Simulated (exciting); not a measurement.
# GaAs (F-43m) in exciting: further runs

Runs on GaAs. Level: PBE. Tasks: band structure.

All numbers are computed with exciting sodium; they aren't measurements. Logs are shortened: lines on timing, memory, paths and dates and some standing lists are left out, and cuts for length are marked.

**Experimental background.**

“Evidence of valence band perturbations in GaAsN/GaAs(001): A combined variable-angle spectroscopic ellipsometry and modulated photoreflectance investigation”, 2008, arxiv:0805.2212 reports, for a bulk crystal of GaAs at 300 K: band gap 1.418 ± 0.005 eV (direct); band gap 1.412 ± 0.01 eV (direct).

How close the calculation comes is told below.

## 1. Starting point

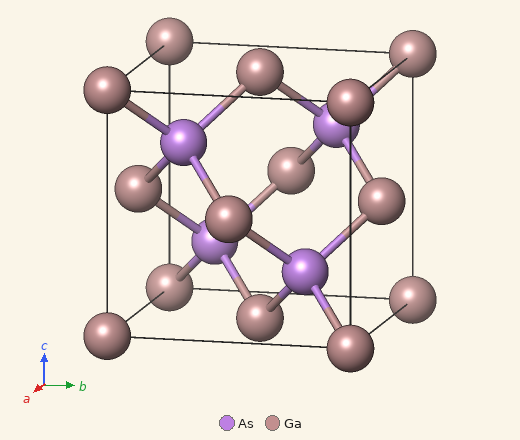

The structure, seen slightly off an axis (arsenic purple, gallium pink).

## 2. Band structure, PBE

input.xml

```xml
<input>
  <title>GaAs</title>
  <structure speciespath="./" tshift="false">
    <crystal scale="1">
      <basevect>0.000000000000 5.341972295398 5.341972295398</basevect>
      <basevect>5.341972295398 0.000000000000 5.341972295398</basevect>
      <basevect>5.341972295398 5.341972295398 0.000000000000</basevect>
    </crystal>
    <species speciesfile="As.xml" rmt="2">
      <atom coord="0.750000000000 0.750000000000 0.750000000000"/>
    </species>
    <species speciesfile="Ga.xml" rmt="2">
      <atom coord="0.000000000000 0.000000000000 0.000000000000"/>
    </species>
  </structure>
  <groundstate do="fromscratch" ngridk="8 8 8" rgkmax="9" gmaxvr="14" lmaxapw="10" lmaxmat="10" lmaxvr="8" xctype="GGA_PBE" stype="Fermi Dirac" swidth="0.00183747" nempty="10" ValenceRelativity="iora*" epsengy="1e-05" epspot="1e-05" maxscl="60" outputlevel="normal"/>
  <properties>
    <bandstructure>
      <plot1d>
        <path steps="80">
          <point coord="0 0 0" label="G"/>
          <point coord="0.5 0 0.5" label="X"/>
          <point coord="0.5 0.25 0.75" label="W"/>
          <point coord="0.375 0.375 0.75" label="K"/>
          <point coord="0 0 0" label="G"/>
          <point coord="0.5 0.5 0.5" label="L"/>
          <point coord="0.625 0.25 0.625" label="U"/>
          <point coord="0.5 0.25 0.75" label="W"/>
          <point coord="0.5 0.5 0.5" label="L"/>
          <point coord="0.375 0.375 0.75" label="K" breakafter="true"/>
          <point coord="0.625 0.25 0.625" label="U"/>
          <point coord="0.5 0 0.5" label="X"/>
        </path>
      </plot1d>
    </bandstructure>
    <dos nwdos="300" winddos="-0.6 0.5" inttype="tetra" ngrdos="100" nsmdos="0"/>
  </properties>
</input>
```

Potentials or basis: all-electron LAPW+lo, shipped species files, valence relativity iora*.

The run is started by

```
$ OMP_NUM_THREADS=1 exciting_smp
```

INFO.OUT:

```text
================================================================================
EXCITING SODIUM started
[... 10 lines left out ...]

 Lattice vectors (cartesian) :
      0.0000000000      5.3419722954      5.3419722954
      5.3419722954      0.0000000000      5.3419722954
      5.3419722954      5.3419722954      0.0000000000

 Reciprocal lattice vectors (cartesian) :
     -0.5880960214      0.5880960214      0.5880960214
      0.5880960214     -0.5880960214      0.5880960214
      0.5880960214      0.5880960214     -0.5880960214

 Unit cell volume                           :     304.8841797692
 Brillouin zone volume                      :       0.8135883391

 Species :    1 (As)
     parameters loaded from                 :    As.xml
     name                                   :    arsenic
     nuclear charge                         :     -33.00000000
     electronic charge                      :      33.00000000
     atomic mass                            :  136573.72190000
     muffin-tin radius                      :       2.00000000
     # of radial points in muffin-tin       :     350

     atomic positions (lattice) :
       1 :   0.75000000  0.75000000  0.75000000

 Species :    2 (Ga)
     parameters loaded from                 :    Ga.xml
     name                                   :    gallium
     nuclear charge                         :     -31.00000000
     electronic charge                      :      31.00000000
     atomic mass                            :  127097.25380000
     muffin-tin radius                      :       2.00000000
     # of radial points in muffin-tin       :     350

     atomic positions (lattice) :
       1 :   0.00000000  0.00000000  0.00000000

 Total number of atoms per unit cell        :       2

 Spin treatment                             :    spin-unpolarised

 Number of Bravais lattice symmetries       :      48
 Number of crystal symmetries               :      24

 k-point grid                               :       8    8    8
 Total number of k-points                   :      43
 k-point set is reduced with crystal symmetries

 R^MT_min * |G+k|_max (rgkmax)              :       9.00000000
 Species with R^MT_min                      :       1 (As)
 Maximum |G+k| for APW functions            :       4.50000000
 Maximum |G| for potential and density      :      14.00000000

 G-vector grid sizes                        :      36    36    36
 Total number of G-vectors                  :   14163

 Maximum angular momentum used for
     APW functions                          :      10
     computing H and O matrix elements      :      10
     potential and density                  :       8
     inner part of muffin-tin               :       2

 Total nuclear charge                       :     -64.00000000
 Total electronic charge                    :      64.00000000
 Total core charge                          :      36.00000000
 Total valence charge                       :      28.00000000

 Number of empty states                     :      10
 Total number of valence states             :      25

 Maximum Hamiltonian size                   :     517
 Maximum number of plane-waves              :     489
 Total number of local-orbitals             :      28

 Exchange-correlation type                  :      20
[... 23 lines left out ...]
+ SCF iteration number :    1                                                  +
++++++++++++++++++++++++++++++++++++++++++++++++++++++++++++++++++++++++++++++++
 Total energy                               :     -4205.63368045
 _______________________________________________________________
 Fermi energy                               :         0.18827012
 Kinetic energy                             :      4294.46700910
 Coulomb energy                             :     -8340.51458717
 Exchange energy                            :      -156.46294457
 Correlation energy                         :        -3.12315780

 DOS at Fermi energy (states/Ha/cell)       :         0.00646163

 Electron charges :
     core                                   :        36.00000000
     core leakage                           :         0.00774866
     valence                                :        28.00000000
     interstitial                           :         4.75689230
     charge in muffin-tin spheres :
                  atom     1    As          :        30.49623506
                  atom     2    Ga          :        28.74687265
     total charge in muffin-tins            :        59.24310770
     total charge                           :        64.00000000

++++++++++++++++++++++++++++++++++++++++++++++++++++++++++++++++++++++++++++++++
+ SCF iteration number :    2                                                  +
++++++++++++++++++++++++++++++++++++++++++++++++++++++++++++++++++++++++++++++++
 Total energy                               :     -4205.71445981
 _______________________________________________________________
 Fermi energy                               :         0.19180713
 Kinetic energy                             :      4294.51843193
 Coulomb energy                             :     -8340.63269226
 Exchange energy                            :      -156.47631453
 Correlation energy                         :        -3.12388496

 DOS at Fermi energy (states/Ha/cell)       :         0.01869715

 Electron charges :
     core                                   :        36.00000000
     core leakage                           :         0.00767374
     valence                                :        28.00000000
     interstitial                           :         4.77513960
     charge in muffin-tin spheres :
                  atom     1    As          :        30.43584363
                  atom     2    Ga          :        28.78901676
     total charge in muffin-tins            :        59.22486040
     total charge                           :        64.00000000

 RMS change in effective potential (target) :  0.381815E-01  ( 0.100000E-04)
 Absolute change in total energy   (target) :  0.807794E-01  ( 0.100000E-04)
 Charge distance                   (target) :  0.245070E-02  ( 0.100000E-04)

++++++++++++++++++++++++++++++++++++++++++++++++++++++++++++++++++++++++++++++++
+ SCF iteration number :    3                                                  +
++++++++++++++++++++++++++++++++++++++++++++++++++++++++++++++++++++++++++++++++
 Total energy                               :     -4205.53582817
 _______________________________________________________________
 Fermi energy                               :         0.19388073
 Kinetic energy                             :      4294.62666911
 Coulomb energy                             :     -8340.56355846
 Exchange energy                            :      -156.47473752
 Correlation energy                         :        -3.12420131

 DOS at Fermi energy (states/Ha/cell)       :         0.03097089

 Electron charges :
     core                                   :        36.00000000
     core leakage                           :         0.00765104
     valence                                :        28.00000000
     interstitial                           :         4.78758064
     charge in muffin-tin spheres :
                  atom     1    As          :        30.40617411
                  atom     2    Ga          :        28.80624525
     total charge in muffin-tins            :        59.21241936
     total charge                           :        64.00000000
[... 240 lines left out ...]
 DOS at Fermi energy (states/Ha/cell)       :         0.04508675

 Electron charges :
     core                                   :        36.00000000
     core leakage                           :         0.00762012
     valence                                :        28.00000000
     interstitial                           :         4.80467858
     charge in muffin-tin spheres :
                  atom     1    As          :        30.38021434
                  atom     2    Ga          :        28.81510709
     total charge in muffin-tins            :        59.19532142
     total charge                           :        64.00000000

 RMS change in effective potential (target) :  0.140384E-07  ( 0.100000E-04)
 Absolute change in total energy   (target) :  0.531845E-07  ( 0.100000E-04)
 Charge distance                   (target) :  0.152179E-07  ( 0.100000E-04)

++++++++++++++++++++++++++++++++++++++++++++++++++++++++++++++++++++++++++++++++
+ SCF iteration number :   13                                                  +
++++++++++++++++++++++++++++++++++++++++++++++++++++++++++++++++++++++++++++++++
 Total energy                               :     -4205.24568164
 _______________________________________________________________
 Fermi energy                               :         0.19584202
 Kinetic energy                             :      4294.62554751
 Coulomb energy                             :     -8340.27990290
 Exchange energy                            :      -156.46676471
 Correlation energy                         :        -3.12456154

 DOS at Fermi energy (states/Ha/cell)       :         0.04508673

 Electron charges :
     core                                   :        36.00000000
     core leakage                           :         0.00762012
     valence                                :        28.00000000
     interstitial                           :         4.80467857
     charge in muffin-tin spheres :
                  atom     1    As          :        30.38021436
                  atom     2    Ga          :        28.81510706
     total charge in muffin-tins            :        59.19532143
     total charge                           :        64.00000000

 RMS change in effective potential (target) :  0.358417E-08  ( 0.100000E-04)
 Absolute change in total energy   (target) :  0.203739E-05  ( 0.100000E-04)
 Charge distance                   (target) :  0.178068E-08  ( 0.100000E-04)

++++++++++++++++++++++++++++++++++++++++++++++++++++++++++++++++++++++++++++++++
| Convergency criteria checked for the last 2 iterations                       +
| Convergence targets achieved. Performing final SCF iteration                 +
++++++++++++++++++++++++++++++++++++++++++++++++++++++++++++++++++++++++++++++++
 Total energy                               :     -4205.24568184
 _______________________________________________________________
 Fermi energy                               :         0.19584202
 Kinetic energy                             :      4294.62554746
 Coulomb energy                             :     -8340.27990305
 Exchange energy                            :      -156.46676471
 Correlation energy                         :        -3.12456154

 DOS at Fermi energy (states/Ha/cell)       :         0.04508673

 Electron charges :
     core                                   :        36.00000000
     core leakage                           :         0.00762012
     valence                                :        28.00000000
     interstitial                           :         4.80467857
     charge in muffin-tin spheres :
                  atom     1    As          :        30.38021436
                  atom     2    Ga          :        28.81510706
     total charge in muffin-tins            :        59.19532143
     total charge                           :        64.00000000

++++++++++++++++++++++++++++++++++++++++++++++++++++++++++++++++++++++++++++++++
[... 9 lines left out ...]
| EXCITING SODIUM stopped                                                      =
================================================================================
```

It took 3.8 min on 1 thread of Arm Neoverse V1, shared host; peak memory 0.14 GiB.

What came out:

```yaml
Free_energy: -114430.5645 eV
Band_gap_on_the_k_mesh: 0.51 eV, direct
Band_gap_along_the_path: 0.51 eV, direct
All_electrons_inside_the_program's_atomic_spheres: As 30.38; Ga 28.82 (radii As 2.0, Ga 2.0 bohr)
```

Levels at the corners of the path, in eV from the valence-band top:
```
point  band 11  band 12  band 13  band 14  band 15  band 16  band 17  band 18
    Γ   -12.72     0.00     0.00     0.00     0.51     3.74     3.74     3.74
    X   -10.22    -6.81    -2.67    -2.67     1.48     1.67    10.17    10.17
    W   -10.17    -6.63    -3.53    -3.33     4.62     4.73     5.42     6.06
    K   -10.26    -6.63    -3.85    -2.25     1.97     4.64     7.96     8.07
    Γ   -12.72     0.00     0.00     0.00     0.51     3.74     3.74     3.74
    L   -10.96    -6.63    -1.14    -1.14     1.00     4.65     4.65     7.77
    U   -10.26    -6.63    -3.85    -2.25     1.97     4.64     7.96     8.07
    W   -10.17    -6.63    -3.53    -3.33     4.62     4.73     5.42     6.06
    L   -10.96    -6.63    -1.14    -1.14     1.00     4.65     4.65     7.77
    K   -10.26    -6.63    -3.85    -2.25     1.97     4.64     7.96     8.07
    U   -10.26    -6.63    -3.85    -2.25     1.97     4.64     7.96     8.07
    X   -10.22    -6.81    -2.67    -2.67     1.48     1.67    10.17    10.17
```

States per cell in windows of 1 eV (zero at the valence-band top; states under -8 eV left out):
```
from (eV)  total
     -8.0   0.00
     -7.0   1.11
     -6.0   0.46
     -5.0   0.21
     -4.0   1.05
     -3.0   1.45
     -2.0   1.31
     -1.0   0.37
      0.0   0.00
      1.0   0.37
      2.0   1.47
      3.0   0.84
      4.0   1.48
      5.0   1.39
      6.0   0.91
      7.0   1.10
```

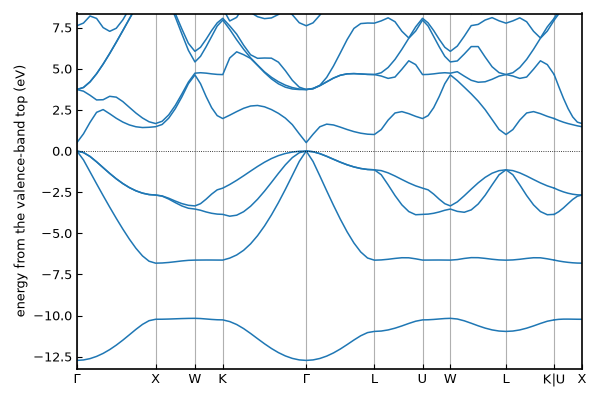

Bands along the path. Deeper bands lie below the picture.

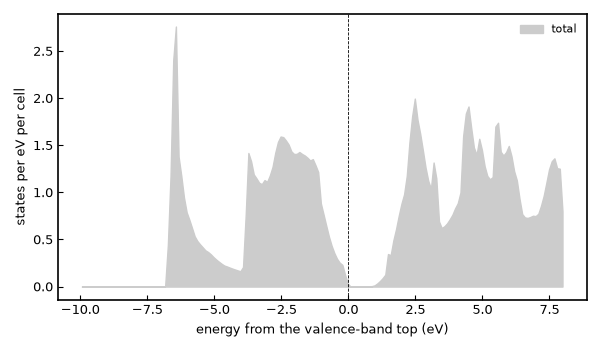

Density of states, up to where the computed bands end.

Caveat: the tetrahedron DOS on this energy grid can lose part of the weight of narrow d or f bands.

## 3. Band structure, PBE, spin-orbit coupling, no magnetisation

Changes to input.xml since step 2:

```diff
@@ -15,3 +15,5 @@
   </structure>
-  <groundstate do="fromscratch" ngridk="8 8 8" rgkmax="9" gmaxvr="14" lmaxapw="10" lmaxmat="10" lmaxvr="8" xctype="GGA_PBE" stype="Fermi Dirac" swidth="0.00183747" nempty="10" ValenceRelativity="iora*" epsengy="1e-05" epspot="1e-05" maxscl="60" outputlevel="normal"/>
+  <groundstate do="fromscratch" ngridk="6 6 6" rgkmax="9" gmaxvr="14" lmaxapw="10" lmaxmat="10" lmaxvr="8" xctype="GGA_PBE" stype="Fermi Dirac" swidth="0.00183747" nempty="20" ValenceRelativity="iora*" epsengy="1e-05" epspot="1e-05" maxscl="60" outputlevel="high">
+    <spin spinorb="true"/>
+  </groundstate>
   <properties>
@@ -35,3 +37,2 @@
     </bandstructure>
-    <dos nwdos="300" winddos="-0.6 0.5" inttype="tetra" ngrdos="100" nsmdos="0"/>
   </properties>
```

Potentials or basis: all-electron LAPW+lo, shipped species files, valence relativity iora*.

The run is started by

```
$ OMP_NUM_THREADS=1 exciting_smp
```

Wall time 3.5 min (1 thread of Arm Neoverse V1, shared host); peak memory 0.17 GiB.

The run converged. Its results:

| Item | Value |
| --- | --- |
| Band gap on the k mesh | 0.40 eV, direct |
| Band gap along the path | 0.40 eV, direct |
| All electrons inside the program's atomic spheres | As 30.38; Ga 28.81 (radii As 2.0, Ga 2.0 bohr) |

Levels at the corners of the path, in eV from the valence-band top:
```
point  band 24  band 25  band 26  band 27  band 28  band 29  band 30  band 31  band 32  band 33
    Γ    -0.33     0.00     0.00     0.00     0.00     0.40     0.40     3.50     3.50     3.68
    X    -6.93    -2.83    -2.83    -2.75    -2.75     1.36     1.36     1.56     1.56    10.02
    W    -6.72    -3.70    -3.58    -3.46    -3.42     4.40     4.59     4.62     4.65     5.25
    K    -6.72    -3.99    -3.94    -2.37    -2.36     1.86     1.86     4.50     4.56     7.82
    Γ    -0.33     0.00     0.00     0.00     0.00     0.40     0.40     3.50     3.50     3.68
    L    -6.75    -1.35    -1.35    -1.15    -1.15     0.89     0.89     4.49     4.49     4.57
    U    -6.72    -3.99    -3.94    -2.37    -2.36     1.86     1.86     4.50     4.56     7.82
    W    -6.72    -3.70    -3.58    -3.46    -3.42     4.40     4.59     4.62     4.65     5.25
    L    -6.75    -1.35    -1.35    -1.15    -1.15     0.89     0.89     4.49     4.49     4.57
    K    -6.72    -3.99    -3.94    -2.37    -2.36     1.86     1.86     4.50     4.56     7.82
    U    -6.72    -3.99    -3.94    -2.37    -2.36     1.86     1.86     4.50     4.56     7.82
    X    -6.93    -2.83    -2.83    -2.75    -2.75     1.36     1.36     1.56     1.56    10.02
```

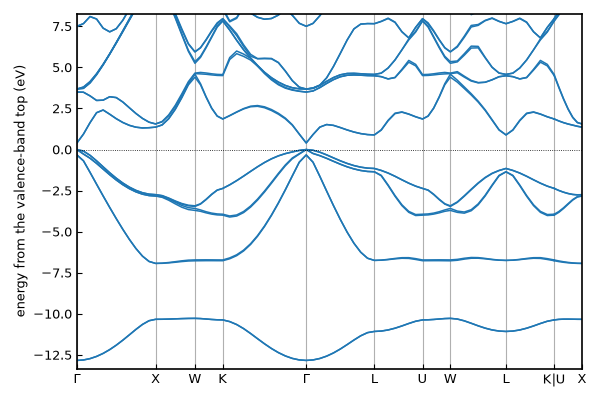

Bands along the path. Deeper bands lie below the picture.

Caveat: total energies with spin-orbit coupling aren't reliable in this program, so none is listed and the log's shouldn't be used.

## 4. Comparison with measurements

Step 2. Measured gap of GaAs: 1.418 eV (direct; 300 K; “Evidence of valence band perturbations in GaAsN/GaAs(001): A combined variable-angle spectroscopic ellipsometry and modulated photoreflectance investigation”, 2008, arxiv:0805.2212). This calculation gives 0.51 eV (-0.91 eV). Spin-orbit coupling on As, Ga is left out. The value is that of PBE, without temperature or zero-point motion. Semilocal functionals fall short of measured gaps as a rule.

Step 3. Measured gap of GaAs: 1.412 eV (direct; 300 K; “Evidence of valence band perturbations in GaAsN/GaAs(001): A combined variable-angle spectroscopic ellipsometry and modulated photoreflectance investigation”, 2008, arxiv:0805.2212). This calculation gives 0.40 eV (-1.01 eV). The value is that of PBE, without temperature or zero-point motion. Semilocal functionals fall short of measured gaps as a rule.
